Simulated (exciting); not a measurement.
## Mg K-edge absorption of MgF2, all-electron BSE

How far do the exchange and direct terms reshape the Mg K edge of MgF2?

Program: exciting sodium. Level of theory: X-ray absorption, core-level Bethe-Salpeter equation, exchange and statically screened direct term, Tamm-Dancoff, all-electron LAPW+lo LDA. Results are calculated unless marked as measured.

## 1. The starting structure

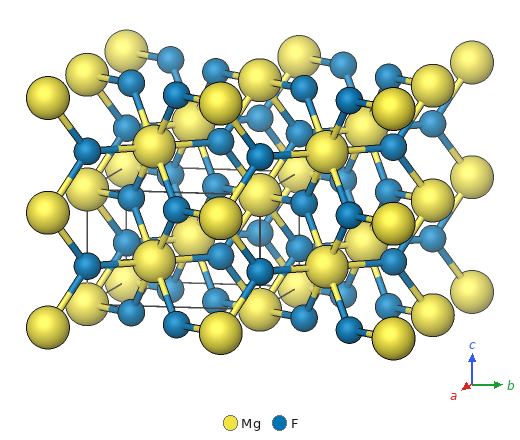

Start, viewed slightly off an axis; magnesium yellow, fluorine blue. 2×2×2 cells are drawn. Some periodic images of atoms are drawn too.

As a file:

```cif
data_structure
_symmetry_space_group_name_H-M 'Pnnm'
_symmetry_Int_Tables_number 58
_cell_length_a 4.6440
_cell_length_b 4.7350
_cell_length_c 3.0923
_cell_angle_alpha 90.000
_cell_angle_beta 90.000
_cell_angle_gamma 90.000
_cell_volume 68.00
loop_
_atom_site_label
_atom_site_type_symbol
_atom_site_symmetry_multiplicity
_atom_site_Wyckoff_symbol
_atom_site_fract_x
_atom_site_fract_y
_atom_site_fract_z
_atom_site_occupancy
Mg1 Mg 2 a 0.00000 0.00000 0.00000 1
F1 F 4 g 0.71417 0.67982 0.00000 1
```

Differences between curves are given as r.m.s. difference over r.m.s. height.

## 2. Ground state

The species files are the program's own, with muffin-tin radii set in the input.

Input file input.xml:

```
<input>
  <title>MgF2</title>
  <structure speciespath="." autormt="false" epslat="1.0e-5">
    <crystal>
      <basevect>8.7758408780 0.0000000000 0.0000000000</basevect>
      <basevect>0.0000000000 8.9477643813 0.0000000000</basevect>
      <basevect>0.0000000000 0.0000000000 5.8436567859</basevect>
    </crystal>
    <species speciesfile="Mg.xml" rmt="2.141">
      <atom coord="0.0000000000 0.0000000000 0.0000000000"/>
      <atom coord="0.5000000000 0.5000000000 0.5000000000"/>
    </species>
    <species speciesfile="F.xml" rmt="1.552">
      <atom coord="0.7141680000 0.6798160000 0.0000000000"/>
      <atom coord="0.2858320000 0.3201840000 0.0000000000"/>
      <atom coord="0.2141680000 0.8201840000 0.5000000000"/>
      <atom coord="0.7858320000 0.1798160000 0.5000000000"/>
    </species>
  </structure>
  <groundstate do="fromscratch" xctype="LDA_PW" ngridk="4 3 5" rgkmax="7" gmaxvr="14" nempty="8" swidth="0.001" maxscl="100" epsengy="1e-5"/>
</input>
```

The run is started by

```bash
OMP_NUM_THREADS=1 mpirun -n 2 exciting
```

Numbers of over 12 decimals in the logs are rounded to 6 here.

The log of the run:

```text
EXCITING SODIUM started
********************************************************************************
* Ground-state run starting from atomic densities                              *
********************************************************************************
+ Starting initialization                                                      +
[... lattice and species ...]
 Spin treatment                             :    spin-unpolarised
 Number of Bravais lattice symmetries       :       8
[...]
+ Self-consistent loop stopped                                                 +
 STATE.OUT is written
********************************************************************************
* Groundstate module stopped                                                   *
********************************************************************************
 Total time spent (seconds)                 :       108.19
- CAUTION! Warnings have been written in file WARNING.OUT !                    -
| EXCITING SODIUM stopped                                                      =
[key lines of the parts left out:]
Total energy                               :      -796.93438708
Fermi energy                               :         0.07184760
```

Run time: 1.8 min. Hardware: 2 MPI ranks of Arm Neoverse V1, shared host.

The warnings file holds hints only, no warning.

The mesh shows a gap of 6.53 eV. Core levels (Dirac, from the valence top):

| atom | level | energy (eV) |
| --- | --- | --- |
| Mg | 1s1/2 | -1244.2 |
| F | 1s1/2 | -646.9 |

## 3. A richer basis for the empty states

Each species file gets more local orbitals, built from u and its energy derivative at 0.15 Ha and u at 0.9 Ha.

input.xml is that of step 2.

Input file SPECIES.xml, added lines:

```
<lo l="L">  <!-- L = 0, 1, 2 -->
  <wf matchingOrder="0" trialEnergy="0.1500" searchE="false"/>
  <wf matchingOrder="1" trialEnergy="0.1500" searchE="false"/>
  <wf matchingOrder="0" trialEnergy="0.9000" searchE="false"/>
</lo>
```

The run is started by

```bash
OMP_NUM_THREADS=1 mpirun -n 2 exciting
```

The log of the run:

```text
EXCITING SODIUM started
********************************************************************************
* Ground-state run starting from atomic densities                              *
********************************************************************************
+ Starting initialization                                                      +
[... lattice and species ...]
 Spin treatment                             :    spin-unpolarised
 Number of Bravais lattice symmetries       :       8
[...]
+ Self-consistent loop stopped                                                 +
 STATE.OUT is written
********************************************************************************
* Groundstate module stopped                                                   *
********************************************************************************
 Total time spent (seconds)                 :       125.47
- CAUTION! Warnings have been written in file WARNING.OUT !                    -
| EXCITING SODIUM stopped                                                      =
[key lines of the parts left out:]
Total energy                               :      -796.93672962
Fermi energy                               :         0.07260907
```

Wall time 2.1 min (2 MPI ranks).

Against the first ground state the total energy moves by -11 meV an atom and the gap by -0.01 eV.

## 4. Screening, kernels and BSE for Mg atom 1

The absorber has 6 F at 2.02 Å (octahedral, site symmetry 2/m).

input.xml: that of step 3 with these lines changed.

```diff
@@ -19,3 +19,20 @@
   </structure>
-  <groundstate do="fromscratch" xctype="LDA_PW" ngridk="4 3 5" rgkmax="7" gmaxvr="14" nempty="8" swidth="0.001" maxscl="100" epsengy="1e-5"/>
+  <groundstate do="skip" xctype="LDA_PW" ngridk="4 3 5" rgkmax="7" gmaxvr="14" nempty="8" swidth="0.001" maxscl="100" epsengy="1e-5"/>
+  <xs xstype="BSE" ngridk="3 3 5" ngridq="3 3 5" vkloff="0.097 0.273 0.493" rgkmax="7" nempty="29" gqmax="3" lmaxapwwf="5" lmaxemat="2" broad="0.01654" tevout="true">
+    <energywindow intv="45.521 47.138" points="440"/>
+    <screening screentype="full" nempty="50"/>
+    <BSE xas="true" xasspecies="1" xasatom="1" xasedge="K" bsetype="singlet" nstlxas="1 25"/>
+    <qpointset>
+      <qpoint>0 0 0</qpoint>
+    </qpointset>
+    <plan>
+      <doonly task="xsgeneigvec"/>
+      <doonly task="writepmatxs"/>
+      <doonly task="scrgeneigvec"/>
+      <doonly task="scrwritepmat"/>
+      <doonly task="screen"/>
+      <doonly task="scrcoulint"/>
+      <doonly task="exccoulint"/>
+    </plan>
+  </xs>
 </input>
```

Input file input.xml for the last start (plan only):

```
  <plan>
    <doonly task="bse"/>
  </plan>
```

The run is started by

```bash
OMP_NUM_THREADS=1 mpirun -n 2 exciting
OMP_NUM_THREADS=2 exciting
```

The log of the run:

```text
| EXCITING SODIUM started for task xsgeneigvec ( 301)                          =
One-shot GS runs for BSE calculations
One-shot GS runs for k+qmt/2 grids
Info(xsgeneigvec): Generating eigenvectors for Q-point      1
Info(xsgeneigvec): Generation of eigenvectors finished
| EXCITING SODIUM started for task writepmatxs ( 320)                          =
Info(writepmatxs): Momentum matrix elements finished
| EXCITING SODIUM started for task scrgeneigvec ( 401)                         =
One-shot GS runs for BSE calculations
One-shot GS runs for k+qmt/2 grids
[...]
Info(setup_bse_block): Setting up RR part of hamiltonian
Info(setup_bse_block): Singlet spin state
Info(bse): Diagonalizing RR Hamiltonian (TDA)
Info(bse): Invoking Lapack routine ZHEEVR
      2250 eigen solutions found in the interval:
         i1=       1 i2=    2250
Info(bse): Writing excition energies and oscillator strengths to text file.
Info(makespectrum_dist): Making spectrum using formula for coupling with time reversed AR basis.
Info(makespectrum_dist): Using formalism for vanishing momentum transfer.
Info(writederived): Writing quantities derived from the macroscopic dielectric function.
Info(bselauncher): Spectrum finished for iqmt=  1
Info(bselauncher): All done for BSE type singlet
```

It took 22 min on 2 MPI ranks.

Wall time by task: xsgeneigvec 76 s, writepmatxs 10 s, scrgeneigvec 25 s, scrwritepmat 6.3 s, screen 5.3 min, scrcoulint 6.1 min, exccoulint 8.4 min, bse 12 s.

The Mg K spectrum of Mg atom 1 (energy from the Kohn–Sham onset, core level to the lowest empty state found on the meshes used, 1250.68 eV; the ground-state mesh sets it, and the shifted mesh has its lowest transition 0.40 eV above it; Im ε scaled to the maximum of the singlet run; cut below the end of the band set):

| E (eV) | isotropic | ε ∥ a | ε ∥ b | ε ∥ c |
| --- | --- | --- | --- | --- |
| -4.0 | 0.03 | 0.03 | 0.03 | 0.02 |
| -3.0 | 0.04 | 0.04 | 0.04 | 0.03 |
| -2.0 | 0.07 | 0.08 | 0.08 | 0.06 |
| -1.0 | 0.20 | 0.22 | 0.23 | 0.15 |
| 0.0 | 0.64 | 0.79 | 0.70 | 0.43 |
| 1.0 | 0.92 | 1.08 | 1.02 | 0.67 |
| 2.0 | 0.86 | 0.78 | 0.95 | 0.84 |
| 3.0 | 0.77 | 0.72 | 0.70 | 0.89 |
| 4.0 | 0.58 | 0.49 | 0.58 | 0.68 |
| 5.0 | 0.75 | 0.62 | 0.66 | 0.97 |
| 6.0 | 0.69 | 0.69 | 0.62 | 0.76 |
| 7.0 | 0.65 | 0.75 | 0.55 | 0.66 |
| 8.0 | 0.43 | 0.42 | 0.33 | 0.52 |
| 9.0 | 0.26 | 0.19 | 0.18 | 0.41 |
| 10.0 | 0.25 | 0.19 | 0.18 | 0.38 |
| 11.0 | 0.21 | 0.17 | 0.20 | 0.26 |
| 12.0 | 0.23 | 0.21 | 0.29 | 0.17 |
| 13.0 | 0.20 | 0.15 | 0.33 | 0.11 |
| 14.0 | 0.19 | 0.17 | 0.26 | 0.15 |
| 15.0 | 0.15 | 0.16 | 0.15 | 0.14 |
| 16.0 | 0.13 | 0.17 | 0.13 | 0.09 |
| 17.0 | 0.12 | 0.12 | 0.13 | 0.10 |
| 18.0 | 0.13 | 0.11 | 0.14 | 0.14 |
| 19.0 | 0.19 | 0.19 | 0.21 | 0.17 |

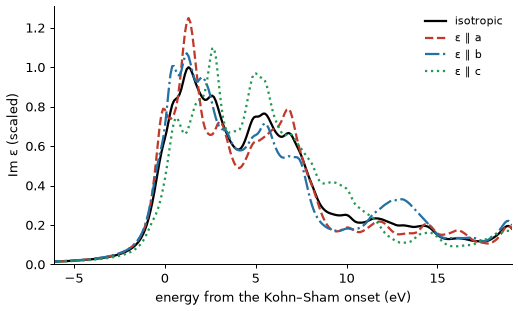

The Mg K edge of Mg atom 1.

Maxima (height): 1.3 eV (1.00), 2.6 eV (0.86), 5.5 eV (0.76), 6.8 eV (0.67), 11.6 eV (0.23) and 18.9 eV (0.20).

The Hamiltonian has 2250 rows. The lowest groups of eigenvalues and the brightest ones, on the scale above (the program counts from the shifted mesh's onset, 0.40 eV higher). Core spinors bring spin-forbidden partners, so dark means forbidden by spin or by symmetry, and the shifted mesh splits states that symmetry would keep together:

| energy (eV) | states within 10 meV | relative strength |
| --- | --- | --- |
| -2.571 | 2 | dark |
| -0.710 | 2 | 0.081 |
| -0.658 | 2 | 0.077 |
| -0.326 | 2 | 0.44 |
| -0.138 | 2 | 0.080 |
| -0.104 | 2 | 0.59 |
| 0.361 | 2 | 0.64 |
| 0.545 | 2 | 0.45 |
| 1.123 | 4 | 0.72 |
| 1.373 | 4 | 1.00 |
| 2.695 | 2 | 0.52 |

## 5. Independent particles

input.xml: that of step 4 with these lines changed.

```diff
@@ -23,3 +23,3 @@
     <screening screentype="full" nempty="50"/>
-    <BSE xas="true" xasspecies="1" xasatom="1" xasedge="K" bsetype="singlet" nstlxas="1 25"/>
+    <BSE xas="true" xasspecies="1" xasatom="1" xasedge="K" bsetype="IP" nstlxas="1 25"/>
     <qpointset>
@@ -28,9 +28,3 @@
     <plan>
-      <doonly task="xsgeneigvec"/>
-      <doonly task="writepmatxs"/>
-      <doonly task="scrgeneigvec"/>
-      <doonly task="scrwritepmat"/>
-      <doonly task="screen"/>
-      <doonly task="scrcoulint"/>
-      <doonly task="exccoulint"/>
+      <doonly task="bse"/>
     </plan>
```

The run is started by

```bash
OMP_NUM_THREADS=2 exciting
```

The log of the run:

```text
| EXCITING SODIUM started for task bse ( 445)                                  =
Info(bselauncher): Init time:    0.463160
Info(bselauncher): Setting up and diagonalizing BSE Hamiltonian.
Info(bselauncher): Using momentum transfer vectors from list :   1 to  1
Info(bselauncher): Distributing qmt-points over   1 processes.
Info(bselauncher): BSE type: IP
Info(bselauncher): Momentum transfer list index: iqmt=  1
Info(bselauncher): Momentum transfer: vqmtl=   0.000   0.000   0.000
Info(bse): Inspecting occupations...
Info(setranges_modxs): Number of non-reduced k-points:       45
[...]
highest unoccupied state:  49
  Opening gap with a scissor of:      0.000/H      0.000/eV
Info(select_transitions): Number of participating transitions:    2250
Info(bse): Selecting transitions...
Info(bse):bsegap (eV):  1251.083248
Info(bse): IP requested, nothing much to do
Info(bse): Writing excition energies and oscillator strengths to text file.
Info(makespectrum_dist): Making spectrum using formula for coupling with time reversed AR basis.
Info(makespectrum_dist): Using formalism for vanishing momentum transfer.
Info(writederived): Writing quantities derived from the macroscopic dielectric function.
Info(bselauncher): Spectrum finished for iqmt=  1
Info(bselauncher): All done for BSE type IP
```

Run time: 1.5 s. Hardware: 2 threads.

Maxima (height): 5.6 eV (0.30), 10.6 eV (1.12), 13.3 eV (0.67) and 16.0 eV (0.52). Against the singlet run the r.m.s. difference is 101 %. Moving the earlier curve by +8.0 eV leaves 37 %. The highest maximum lies at 10.6 eV (1.12), against 1.3 eV (1.00).

## 6. Exchange alone

input.xml: that of step 5 with these lines changed.

```diff
@@ -23,3 +23,3 @@
     <screening screentype="full" nempty="50"/>
-    <BSE xas="true" xasspecies="1" xasatom="1" xasedge="K" bsetype="IP" nstlxas="1 25"/>
+    <BSE xas="true" xasspecies="1" xasatom="1" xasedge="K" bsetype="RPA" nstlxas="1 25"/>
     <qpointset>
```

The run is started by

```bash
OMP_NUM_THREADS=2 exciting
```

The log of the run:

```text
| EXCITING SODIUM started for task bse ( 445)                                  =
Info(bselauncher): Init time:    0.461957
Info(bselauncher): Setting up and diagonalizing BSE Hamiltonian.
Info(bselauncher): Using momentum transfer vectors from list :   1 to  1
Info(bselauncher): Distributing qmt-points over   1 processes.
Info(bselauncher): BSE type: RPA
Info(bselauncher): Momentum transfer list index: iqmt=  1
Info(bselauncher): Momentum transfer: vqmtl=   0.000   0.000   0.000
Info(bse): Inspecting occupations...
Info(setranges_modxs): Number of non-reduced k-points:       45
[...]
Info(setup_bse_block): Setting up RR part of hamiltonian
Info(setup_bse_block): Using RPA approximation
Info(bse): Diagonalizing RR Hamiltonian (TDA)
Info(bse): Invoking Lapack routine ZHEEVR
      2250 eigen solutions found in the interval:
         i1=       1 i2=    2250
Info(bse): Writing excition energies and oscillator strengths to text file.
Info(makespectrum_dist): Making spectrum using formula for coupling with time reversed AR basis.
Info(makespectrum_dist): Using formalism for vanishing momentum transfer.
Info(writederived): Writing quantities derived from the macroscopic dielectric function.
Info(bselauncher): Spectrum finished for iqmt=  1
Info(bselauncher): All done for BSE type RPA
```

The job ended after 12 s (2 threads).

Maxima (height): 5.6 eV (0.30), 10.6 eV (1.11), 13.3 eV (0.67) and 16.0 eV (0.52). The spectrum is that of the independent-particle run within 1 %.

## 7. A changed run

In this try the input is made faulty on purpose, to show what that does.

input.xml: that of step 6 with these lines changed.

```diff
@@ -20,6 +20,6 @@
   <groundstate do="skip" xctype="LDA_PW" ngridk="4 3 5" rgkmax="7" gmaxvr="14" nempty="8" swidth="0.001" maxscl="100" epsengy="1e-5"/>
-  <xs xstype="BSE" ngridk="3 3 5" ngridq="3 3 5" vkloff="0.097 0.273 0.493" rgkmax="7" nempty="29" gqmax="3" lmaxapwwf="5" lmaxemat="2" broad="0.01654" tevout="true">
+  <xs xstype="BSE" ngridk="3 3 5" ngridq="3 3 5" vkloff="0.097 0.273 0.493" rgkmax="7" nempty="29" gqmax="0.6" lmaxapwwf="5" lmaxemat="2" broad="0.01654" tevout="true">
     <energywindow intv="45.521 47.138" points="440"/>
     <screening screentype="full" nempty="50"/>
-    <BSE xas="true" xasspecies="1" xasatom="1" xasedge="K" bsetype="RPA" nstlxas="1 25"/>
+    <BSE xas="true" xasspecies="1" xasatom="1" xasedge="K" bsetype="singlet" nstlxas="1 25"/>
     <qpointset>
@@ -28,3 +28,6 @@
     <plan>
-      <doonly task="bse"/>
+      <doonly task="xsgeneigvec"/>
+      <doonly task="screen"/>
+      <doonly task="scrcoulint"/>
+      <doonly task="exccoulint"/>
     </plan>
```

Input file input.xml for the last start (plan only):

```
  <plan>
    <doonly task="bse"/>
  </plan>
```

The run is started by

```bash
OMP_NUM_THREADS=1 mpirun -n 2 exciting
OMP_NUM_THREADS=2 exciting
```

The log of the run:

```text
| EXCITING SODIUM started for task xsgeneigvec ( 301)                          =
One-shot GS runs for BSE calculations
One-shot GS runs for k+qmt/2 grids
Info(xsgeneigvec): Generating eigenvectors for Q-point      1
Info(xsgeneigvec): Generation of eigenvectors finished
| EXCITING SODIUM started for task screen ( 430)                               =
Info(screenlauncher): Calculating screening for unshifted q-grid.
Info(screenlauncher): Number of q points:      12
Info(screenlauncher): lowest (partially)  unoccupied state:     25
[...]
Info(setup_bse_block): Setting up RR part of hamiltonian
Info(setup_bse_block): Singlet spin state
Info(bse): Diagonalizing RR Hamiltonian (TDA)
Info(bse): Invoking Lapack routine ZHEEVR
      2250 eigen solutions found in the interval:
         i1=       1 i2=    2250
Info(bse): Writing excition energies and oscillator strengths to text file.
Info(makespectrum_dist): Making spectrum using formula for coupling with time reversed AR basis.
Info(makespectrum_dist): Using formalism for vanishing momentum transfer.
Info(writederived): Writing quantities derived from the macroscopic dielectric function.
Info(bselauncher): Spectrum finished for iqmt=  1
Info(bselauncher): All done for BSE type singlet
```

Elapsed: 3.9 min, on 2 MPI ranks.

The input has a fault: the cutoff of the kernels is far too low. The spectrum differs from the singlet run by 57 % r.m.s. The highest maximum lies at 7.7 eV (1.00), against 1.3 eV (1.00). The first bright state moves from -0.71 to -0.67 eV. The kernels miss the short-range part of the Coulomb interaction, its components above their cutoff.

| E (eV) | first run | this run |
| --- | --- | --- |
| -4.0 | 0.03 | 0.01 |
| -3.0 | 0.04 | 0.02 |
| -2.0 | 0.07 | 0.03 |
| -1.0 | 0.20 | 0.07 |
| 0.0 | 0.64 | 0.21 |
| 1.0 | 0.92 | 0.26 |
| 2.0 | 0.86 | 0.39 |
| 3.0 | 0.77 | 0.49 |
| 4.0 | 0.58 | 0.43 |
| 5.0 | 0.75 | 0.48 |
| 6.0 | 0.69 | 0.67 |
| 7.0 | 0.65 | 0.86 |
| 8.0 | 0.43 | 0.94 |
| 9.0 | 0.26 | 0.56 |
| 10.0 | 0.25 | 0.48 |
| 11.0 | 0.21 | 0.40 |
| 12.0 | 0.23 | 0.40 |
| 13.0 | 0.20 | 0.33 |
| 14.0 | 0.19 | 0.33 |
| 15.0 | 0.15 | 0.26 |
| 16.0 | 0.13 | 0.21 |
| 17.0 | 0.12 | 0.19 |
| 18.0 | 0.13 | 0.19 |
| 19.0 | 0.19 | 0.32 |

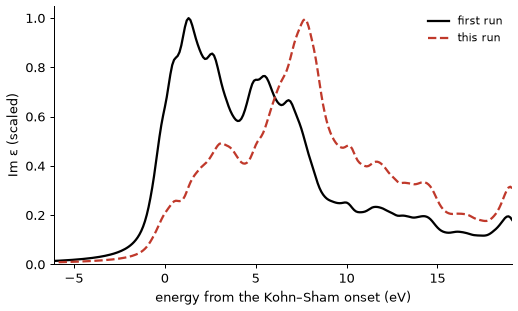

This run beside the first singlet run.

## 8. The levels of theory side by side

| level | curve passes 0.15 (eV) | highest maximum (eV) | its height |
| --- | --- | --- | --- |
| IP | 4.3 | 10.6 | 1.12 |
| RPA | 4.3 | 10.6 | 1.11 |
| singlet | -1.2 | 1.3 | 1.00 |

| E (eV) | IP | RPA | singlet |
| --- | --- | --- | --- |
| -4.0 | 0.01 | 0.01 | 0.03 |
| -3.0 | 0.01 | 0.01 | 0.04 |
| -2.0 | 0.01 | 0.01 | 0.07 |
| -1.0 | 0.01 | 0.01 | 0.20 |
| 0.0 | 0.01 | 0.01 | 0.64 |
| 1.0 | 0.02 | 0.02 | 0.92 |
| 2.0 | 0.04 | 0.04 | 0.86 |
| 3.0 | 0.08 | 0.08 | 0.77 |
| 4.0 | 0.13 | 0.13 | 0.58 |
| 5.0 | 0.25 | 0.24 | 0.75 |
| 6.0 | 0.28 | 0.28 | 0.69 |
| 7.0 | 0.29 | 0.28 | 0.65 |
| 8.0 | 0.31 | 0.30 | 0.43 |
| 9.0 | 0.43 | 0.42 | 0.26 |
| 10.0 | 0.81 | 0.80 | 0.25 |
| 11.0 | 0.99 | 0.99 | 0.21 |
| 12.0 | 0.68 | 0.68 | 0.23 |
| 13.0 | 0.65 | 0.65 | 0.20 |
| 14.0 | 0.64 | 0.64 | 0.19 |
| 15.0 | 0.42 | 0.42 | 0.15 |
| 16.0 | 0.52 | 0.52 | 0.13 |
| 17.0 | 0.40 | 0.40 | 0.12 |
| 18.0 | 0.36 | 0.37 | 0.13 |
| 19.0 | 0.27 | 0.27 | 0.19 |

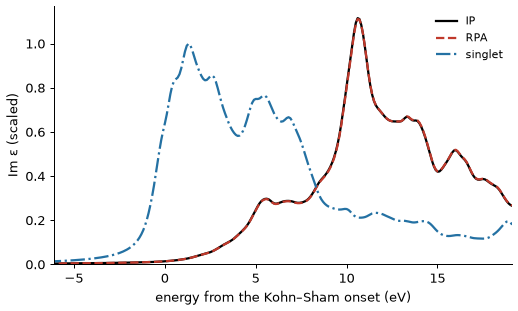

The spectrum at each level.

## 9. What came out

- absorber and edge: Mg K, atom 1
- surroundings: 6 F at 2.02 Å (octahedral, site symmetry 2/m)
- first bright state: -0.71 eV from the Kohn–Sham onset, on this mesh
- highest maximum: 1.3 eV
- cost of the BSE run: 22 min on 2 MPI ranks of Arm Neoverse V1, shared host; the last task ran on as many threads

In words: Is a core exciton bound? Yes on this mesh: the first bright state (over 5 % of the brightest) lies at -0.71 eV from the Kohn–Sham onset and at -1.11 eV from the lowest bare transition of its own mesh; weaker or dark states reach down to -2.57 eV. Exchange alone changes the independent-particle spectrum by 0.5 % r.m.s. Binding energies aren't converged on 45 k points, and fine structure above the first lines is partly noise of the mesh. The kernel cutoff is low for a compact core orbital, so the effect of exchange is a lower bound. The zero comes from the unshifted 4×3×5 ground-state mesh; it is exact only where the band minimum lies on that mesh. The Kohn–Sham onset, 1251 eV, is no photon energy (tabulated edge of the element: 1303 eV): the scale needs a rigid shift. Bands and screening come from semilocal DFT, whose small gap overscreens. Vibrations and energy-dependent lifetimes are left out. The structure is a Materials Project entry, computed there, and may be a hypothetical form.

[Banner, clock and machine lines of the logs are left out without a mark of their own.]

[Logs are printed without paths, hosts, clocks, repeated set-up lines and the standing remarks that a program may print on its own settings, such as how far it seeks lower states.]

[Hosts, paths, dates, database ids (printed as entryN), source tags and the programs' standing remarks are cut or masked in the printed files.]
